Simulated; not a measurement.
# CdS: a listed cell, distorted in several ways

A set of self-consistent runs on CdS under moves of single atoms, random distortions, further strains and shifts, swapped elements, to map its energy surface near the listed cell.

The COD entry's cell or inner coordinates are ideal or old and differ from later refinements, so a difference from it is no clean test against experiment.

Program: an electronic-structure code. Level of theory: DFT PBEsol, scalar-relativistic, plane waves, PAW. These are calculated values, not measurements.

2 further runs of the same task are left out: 1 that didn't finish, 1 set aside as unsound or not needed.

## (1) The structure to begin with

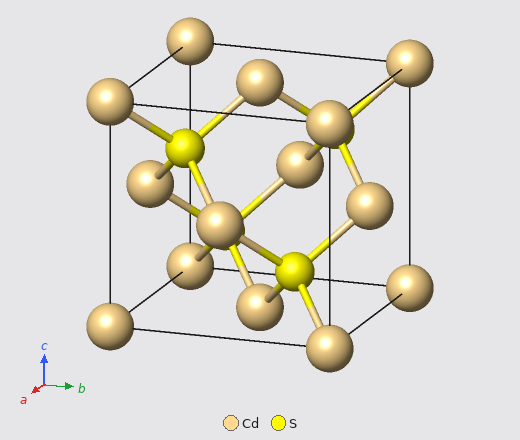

Start, viewed slightly off an axis; cadmium orange, sulfur yellow. Atoms on the faces are drawn again on the opposite ones. The cell drawn here is the conventional one.

Coordinates:

```xyz
2
Lattice="0.0000 2.9100 2.9100 2.9100 0.0000 2.9100 2.9100 2.9100 0.0000" Properties=species:S:1:pos:R:3 pbc="T T T"
Cd    0.0000    2.9100    2.9100
S     4.3650    4.3650    4.3650
```

The structure comes from the Crystallography Open Database.

## (2) A distortion of lower symmetry

The change: strain xx, yy, zz, yz, xz, xy = +0.9, +0.9, +0.9, +4.0, -4.0, -4.0 %; atoms moved by 0.10 Å root mean square, at most 0.10 Å.

Input file input.yaml:

```yaml
crystal:
  lattice:
    - [-0.2328, 3.0529974, 3.0529974]
    - [2.8201974, 0.0, 2.8201974]
    - [2.8201974, 2.8201974, 0.0]
  atoms:
    - { symbol: Cd, position: [0.0297603232, -0.0099201077, -0.0099201077] }
    - { symbol: S, position: [0.7202396768, 0.7599201077, 0.7599201077] }
basis:
  ecutwfc: 420
kpoints:
  mp_grid: { grid: [8, 8, 8] }
hamiltonian:
  xc: pbesol
scf:
  occupations: { method: gaussian, width: 0.02 }
output:
  forces: true
  stress: true
  eigenvalues: true
```

Launch:

```bash
dft run input.yaml --threads 1 --pin off --max-ram 1331MiB --backend cpu --events-out ev --progress --plain --runs-dir out
```

Standard output (excerpt; [...] marks lines left out):

```text
Warning: RAYON_NUM_THREADS=1 ignored (pool sized by the plan → 1); use --threads N
[...]
Pseudopotentials: kind: paw
Pseudopotential: Cd, paw, valence charge 20, recommended cutoff 420 eV (normal), Cd.paw
Pseudopotential: S, paw, valence charge 6, recommended cutoff 420 eV (normal), S.paw
Functional definition: PBEsol
[...]
Crystal: 2 atoms, lattice volume = 50.416 Å³
Basis set: ecut = 420 eV, 991 PW (Γ), exchange–correlation on 60×54×54 points (8 copies of the dense FFT grid, shifted against one another)
Bands: 17, of which v1, the nominal top of the filled ones, is band 13 counted from 1 (12 counted from 0)
Symmetry: 6 space group operations
Space group: R3m (ITA 160), of the structure as read, at distance tolerance 3.7e-5 Å
k-points: 65 of 512 (time reversal used)
[...]
SCF iter   1: F=—  HF=-9070.132330 eV  |F-HF|=—  |Δ(HF+E_count)|=         —  Δρ=5.38e-3  dr2=1.97e-2  ethr=1.77e-3  ⟨swp⟩=5.9  Hψ=5661  notcnv=0
[...]
SCF iter   6: F=-9070.126726 eV  HF=-9070.126726 eV  |F-HF|=2.22e-8  |Δ(HF+E_count)|=   1.37e-7  Δρ=6.23e-6  dr2=1.11e-8  ethr=3.85e-10  ⟨swp⟩=5.0  Hψ=4742  notcnv=0
[...]
SCF converged after 6 iterations
Free energy (F): -9070.126726 eV
[...]
E sigma→0 (E₀):  -9070.126726 eV
Fermi energy:    7.050990 eV
[...]
--- Forces (eV/Å), atoms counted from 1 ---
  atom   1  Cd     0.17409343    -0.17409343    -0.17409343
  atom   2  S     -0.17409600     0.17409600     0.17409600
[...]
--- Stress (GPa, compression-positive) ---
       -1.973764       1.835011       1.835011
        1.835011      -1.973764      -1.835011
        1.835011      -1.835011      -1.973764
  P = ⅓ Tr σ = -1.9738 GPa (-19.738 kbar)
--- Band table (eV; the first three rows and the last of 65) ---
  k-point 0: bands = ["-94.6223", "-55.7283", "-55.7283", "-55.7132", "-5.6488", "-1.1509", "-1.0327", "-1.0327", "-0.6492", "-0.6492", "6.0999", "6.7654", "6.7654", "7.3361", "12.4666", "13.5663", "13.5663"]
[...]
```

Run time: 9.1 s. Hardware: 1 thread of an x86-64 CPU, shared host; peak memory 0.38 GiB.

## (3) Variant: mixing.algorithm anderson, mixing.beta 0.7, mixing.ndim 8

Edit input.yaml of step 2 so:

```diff
@@ -16,5 +16,6 @@
   occupations: { method: gaussian, width: 0.02 }
+  mixing: { algorithm: anderson, beta: 0.7, ndim: 8 }
 output:
   forces: true
+  eigenvalues: true
   stress: true
-  eigenvalues: true
```

Launch:

```bash
dft run input.yaml --threads 1 --pin off --max-ram 1331MiB --backend cpu --events-out ev --progress --plain --runs-dir out
```

Standard output (excerpt; [...] marks lines left out):

```text
Warning: RAYON_NUM_THREADS=1 ignored (pool sized by the plan → 1); use --threads N
[...]
[... 4 set-up lines as earlier in the session ...]
[...]
Crystal: 2 atoms, lattice volume = 50.416 Å³
Basis set: ecut = 420 eV, 991 PW (Γ), exchange–correlation on 60×54×54 points (8 copies of the dense FFT grid, shifted against one another)
Bands: 17, of which v1, the nominal top of the filled ones, is band 13 counted from 1 (12 counted from 0)
[... 2 set-up lines as earlier in the session ...]
k-points: 65 of 512 (time reversal used)
[...]
SCF converged after 6 iterations
Stability not checked: this state was not tested for a lower state beside it, because the mixer in use, unlike msr1, does not test its closes by its own steps (another_mixer; see scf.mixing.algorithm and scf.lower_state_search)
Free energy (F): -9070.126726 eV
[...]
E sigma→0 (E₀):  -9070.126726 eV
Fermi energy:    7.050956 eV
[...]
--- Forces (eV/Å), atoms counted from 1 ---
  atom   1  Cd     0.17407087    -0.17407087    -0.17407087
  atom   2  S     -0.17408963     0.17408963     0.17408963
[...]
--- Stress (GPa, compression-positive) ---
       -1.973701       1.835006       1.835006
        1.835006      -1.973701      -1.835006
        1.835006      -1.835006      -1.973701
  P = ⅓ Tr σ = -1.9737 GPa (-19.737 kbar)
--- Band table (eV; the first three rows and the last of 65) ---
  k-point 0: bands = ["-94.6223", "-55.7283", "-55.7283", "-55.7133", "-5.6488", "-1.1510", "-1.0328", "-1.0328", "-0.6492", "-0.6492", "6.0999", "6.7654", "6.7654", "7.3360", "12.4666", "13.5662", "13.5662"]
[...]
```

Wall time 9.2 s (1 thread of an x86-64 CPU, shared host); peak memory 0.37 GiB.

```tsv
run	ending	energy change	pressure (GPa)	gap (eV)	force (eV/Å)	cycles	time
step 2	converged	0	-2.0	0.57	0.30	6	9.1 s
variant	converged	0.0 meV/atom	-2.0	0.57	0.30	6	9.2 s
```

Energy and cycle count are those of the reference, so the change (mixing) left the result and the number of cycles as they were.

## (4) Forces of step 2

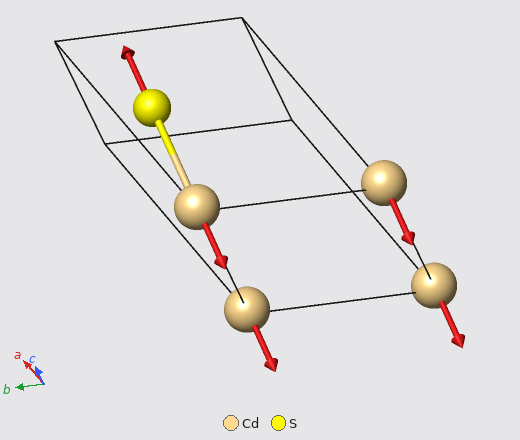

The distorted cell with the forces as red arrows; the longest stands for 0.30 eV/Å.

## (5) Substitution of an element, cell strained: Cd → Zn, first probe

Against the listed cell: Zn takes all sites of Cd, and lengths are scaled by 0.947 as a first guess of the size; strain xx, yy, zz, yz, xz, xy = +0.3, +0.3, +0.3, +0.0, +0.0, +0.0 %.

Input file input.yaml:

```yaml
crystal:
  lattice:
    - [0.0, 2.76529734, 2.76529734]
    - [2.76529734, 0.0, 2.76529734]
    - [2.76529734, 2.76529734, 0.0]
  atoms:
    - { symbol: Zn, position: [0.0, 0.0, 0.0] }
    - { symbol: S, position: [0.75, 0.75, 0.75] }
basis:
  ecutwfc: 420
kpoints:
  mp_grid: { grid: [6, 6, 6] }
hamiltonian:
  xc: pbesol
scf:
  occupations: { method: gaussian, width: 0.1 }
output:
  forces: true
  stress: true
  eigenvalues: true
```

Launch:

```bash
dft run input.yaml --threads 1 --pin off --max-ram 1331MiB --backend cpu --events-out ev --progress --plain --runs-dir out
```

Standard output (excerpt; [...] marks lines left out):

```text
[...]
SCF converged after 7 iterations
Free energy (F): -4167.356594 eV
[...]
E sigma→0 (E₀):  -4167.356594 eV
Fermi energy:    5.665661 eV
[...]
--- Forces (eV/Å), atoms counted from 1 ---
  atom   1  Zn    -0.00000000    -0.00000000    -0.00000000
  atom   2  S      0.00000000    -0.00000000    -0.00000000
[...]
--- Stress (GPa, compression-positive) ---
       -6.102821       0.000000      -0.000000
       -0.000000      -6.102821       0.000000
       -0.000000       0.000000      -6.102821
  P = ⅓ Tr σ = -6.1028 GPa (-61.028 kbar)
--- Band table (eV; the first three rows and the last of 16) ---
  k-point 0: bands = ["-7.8692", "-1.3042", "-1.3042", "-1.3042", "-0.8842", "-0.8842", "4.8213", "4.8213", "4.8213", "6.5036", "11.1343", "11.1343", "11.1343"]
[...]
```

It took 3 s on 1 thread of an x86-64 CPU, shared host; peak memory 0.31 GiB.

## (6) One element swapped, cell strained: Cd → Zn

Edit input.yaml of step 5 so:

```diff
@@ -11,3 +11,3 @@
 kpoints:
-  mp_grid: { grid: [6, 6, 6] }
+  mp_grid: { grid: [8, 8, 8] }
 hamiltonian:
@@ -15,3 +15,3 @@
 scf:
-  occupations: { method: gaussian, width: 0.1 }
+  occupations: { method: gaussian, width: 0.02 }
 output:
```

Launch:

```bash
dft run input.yaml --threads 1 --pin off --max-ram 1331MiB --backend cpu --events-out ev --progress --plain --runs-dir out
```

Standard output (excerpt; [...] marks lines left out):

```text
Warning: RAYON_NUM_THREADS=1 ignored (pool sized by the plan → 1); use --threads N
[...]
[... 1 set-up line as earlier in the session ...]
Pseudopotential: Zn, paw, valence charge 12, recommended cutoff 420 eV (normal), Zn.paw
[... 2 set-up lines as earlier in the session ...]
[...]
Crystal: 2 atoms, lattice volume = 42.292 Å³
Basis set: ecut = 420 eV, 869 PW (Γ), exchange–correlation on 54×54×54 points (8 copies of the dense FFT grid, shifted against one another)
Bands: 13, of which v1, the nominal top of the filled ones, is band 9 counted from 1 (8 counted from 0)
Symmetry: 24 space group operations
Space group: F-43m (ITA 216), of the structure as read, at distance tolerance 3.5e-5 Å
k-points: 29 of 512 (time reversal used)
[...]
SCF iter   1: F=—  HF=-4167.364165 eV  |F-HF|=—  |Δ(HF+E_count)|=         —  Δρ=5.26e-3  dr2=1.52e-2  ethr=1.77e-3  ⟨swp⟩=5.7  Hψ=2271  notcnv=0
[...]
SCF iter   7: F=-4167.359557 eV  HF=-4167.359557 eV  |F-HF|=6.37e-9  |Δ(HF+E_count)|=   1.28e-7  Δρ=3.38e-6  dr2=4.35e-9  ethr=5.56e-10  ⟨swp⟩=5.7  Hψ=1847  notcnv=0
[...]
SCF converged after 7 iterations
Free energy (F): -4167.359557 eV
[...]
E sigma→0 (E₀):  -4167.359557 eV
Fermi energy:    5.660652 eV
[...]
--- Forces (eV/Å), atoms counted from 1 ---
  atom   1  Zn    -0.00000000     0.00000000    -0.00000000
  atom   2  S      0.00000000     0.00000000    -0.00000000
[...]
--- Stress (GPa, compression-positive) ---
       -6.117247      -0.000000       0.000000
       -0.000000      -6.117247       0.000000
        0.000000       0.000000      -6.117247
  P = ⅓ Tr σ = -6.1172 GPa (-61.172 kbar)
--- Band table (eV; the first three rows and the last of 29) ---
  k-point 0: bands = ["-7.8718", "-1.3045", "-1.3045", "-1.3045", "-0.8842", "-0.8842", "4.8188", "4.8188", "4.8188", "6.5023", "11.1335", "11.1335", "11.1335"]
[...]
```

Run time: 4.2 s. Hardware: 1 thread of an x86-64 CPU, shared host; peak memory 0.33 GiB.

## (7) A further run, with the input changed

Edit input.yaml of step 6 so:

```diff
@@ -16,5 +16,7 @@
   occupations: { method: gaussian, width: 0.02 }
+  max_iter: 75
 output:
   forces: true
+  eigenvalues: true
   stress: true
-  eigenvalues: true
+total_charge: -6
```

Launch:

```bash
dft run input.yaml --threads 1 --pin off --max-ram 1331MiB --backend cpu --events-out ev --progress --plain --runs-dir out
```

Standard output (excerpt; [...] marks lines left out):

```text
Warning: RAYON_NUM_THREADS=1 ignored (pool sized by the plan → 1); use --threads N
[...]
[... 4 set-up lines as earlier in the session ...]
[...]
Crystal: 2 atoms, lattice volume = 42.292 Å³
Basis set: ecut = 420 eV, 869 PW (Γ), exchange–correlation on 54×54×54 points (8 copies of the dense FFT grid, shifted against one another)
Bands: 16, of which v1, the nominal top of the filled ones, is band 12 counted from 1 (11 counted from 0)
[... 2 set-up lines as earlier in the session ...]
k-points: 29 of 512 (time reversal used)
[...]
SCF iter   1: F=—  HF=-4617.298416 eV  |F-HF|=—  |Δ(HF+E_count)|=         —  Δρ=2.31e0  dr2=1.76e3  ethr=1.77e-3  ⟨swp⟩=6.4  Hψ=2941  notcnv=0
[...]
SCF iter  12: F=-4110.446046 eV  HF=-4110.446046 eV  |F-HF|=7.77e-10  |Δ(HF+E_count)|=   4.84e-8  Δρ=1.76e-6  dr2=1.65e-9  ethr=4.17e-10  ⟨swp⟩=9.8  Hψ=3513  notcnv=0
[...]
SCF converged after 12 iterations
Free energy (F): -4110.446046 eV
[...]
E sigma→0 (E₀):  -4110.445940 eV
Entropy (-TS):   -0.000211 eV (-0.106 meV/atom)
Fermi energy:    10.673595 eV
[...]
--- Forces (eV/Å), atoms counted from 1 ---
  atom   1  Zn     0.00000000    -0.00000000    -0.00000000
  atom   2  S     -0.00000000    -0.00000000     0.00000000
[...]
--- Stress (GPa, compression-positive) ---
       41.790092       0.000000      -0.000000
        0.000000      41.790092       0.000000
       -0.000000       0.000000      41.790092
  P = ⅓ Tr σ = 41.7901 GPa (417.901 kbar)
--- Band table (eV; the first three rows and the last of 29) ---
  k-point 0: bands = ["-8.6937", "-1.5944", "-1.5944", "-1.5944", "-1.1000", "-1.1000", "4.3072", "4.3072", "4.3072", "4.7835", "9.3968", "9.3968", "9.3968", "13.3446", "14.7453", "14.7453"]
[...]
```

Run time: 10 s. Hardware: 1 thread of an x86-64 CPU, shared host; peak memory 0.33 GiB.

(Part 1 of 2 ends here.)
